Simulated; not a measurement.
# H_i in GaP by PBEsol and r²SCAN

An H interstitial, placed behind a P atom, on its antibonding side (H_i) in GaP (F4̄3m), in a supercell of 54 atoms, run with PBEsol and with r²SCAN, both on r²SCAN geometries. Chemical potentials are those of the pure elements in each functional. Each panel has its own valence edge at zero. The table lists the levels that lie inside the gap in both.

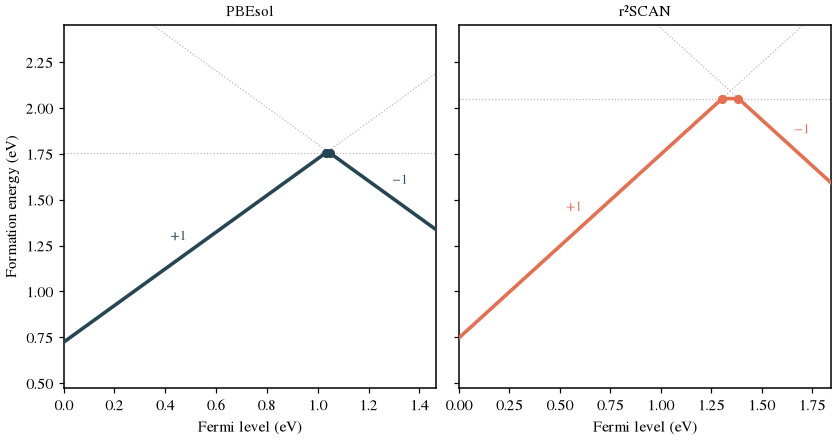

```
level above the valence edge (eV)  PBEsol  r²SCAN
                          ε(+1/0)    1.03    1.30
                          ε(0/−1)    1.05    1.39
                              gap    1.47    1.85
```

The gap opens from 1.47 eV in PBEsol to 1.85 eV in r²SCAN. Through the gap the lowest state goes +1 → 0 → −1 in both. Of the levels inside both gaps, counted from each one's valence edge, ε(0/−1) moves the most, up by 0.34 eV. Under these conditions the neutral defect costs 1.76 eV in PBEsol and 2.05 eV in r²SCAN. Charge states from +1 to −1 were run. Only this site was run; in some charge states another one may be lower. Dotted lines continue the other charge states.

Values given without a source come from calculations.

Wall times in the study that this comes from, which may hold more runs than are used here, all on 4 threads of Arm Neoverse V1, shared host:

| run | level | formula | atoms | charge | k-mesh | cutoff | runs | wall time |
| --- | --- | --- | --- | --- | --- | --- | --- | --- |
| relaxation of atoms | r2SCAN | Ga27P27H | 55 | -1 to +1 | 2×2×2 | 500 eV | 2 | 10 to 18 min each |
| relaxation of atoms | r2SCAN, spin-polarised | Ga27P27H | 55 | -1 to 0 | 2×2×2 | 500 eV | 2 | 22 min each |
| relaxation of atoms | r2SCAN | GaP | 2 | 0 | 6×6×6 | 500 eV | 1 | 2.3 s |
| SCF, from a saved state | r2SCAN | Ga27P27H | 55 | -1 to +1 | 2×2×2 | 500 eV | 2 | 1.8 min each |
| SCF, from a saved state | r2SCAN, spin-polarised | Ga27P27H | 55 | 0 | 2×2×2 | 500 eV | 3 | 6.5 to 7.3 min each |
| SCF and fields at the nuclei, from a saved state | r2SCAN, spin-polarised | Ga27P27H | 55 | -1 to 0 | 2×2×2 | 500 eV | 2 | 3.4 to 3.5 min each |
| SCF and bands | r2SCAN | GaP | 2 | 0 | 6×6×6 | 500 eV | 1 | 3.6 s |
| place-levels (post-processing) | r2SCAN | Ga27P27H | 55 | 0 | – | – | 1 | 0.44 s |
| SCF | PBEsol | Ga27P27H | 55 | -1 to +1 | 2×2×2 | 420 eV | 2 | 90 to 95 s each |
| SCF | PBEsol, spin-polarised | Ga27P27H | 55 | -1 to 0 | 2×2×2 | 420 eV | 2 | 3.5 to 3.9 min each |
| SCF | PBEsol | GaP | 54 | 0 | 2×2×2 | 420 eV | 1 | 54 s |
| SCF and bands | PBEsol | GaP | 2 | 0 | 9×9×9 | 420 eV | 1 | 2.1 s |
| place-levels (post-processing) | PBEsol | Ga27P27H | 55 | 0 | – | – | 1 | 0.29 s |

Each time is that of one step. Some steps read the files of earlier runs, which need not all be listed here.
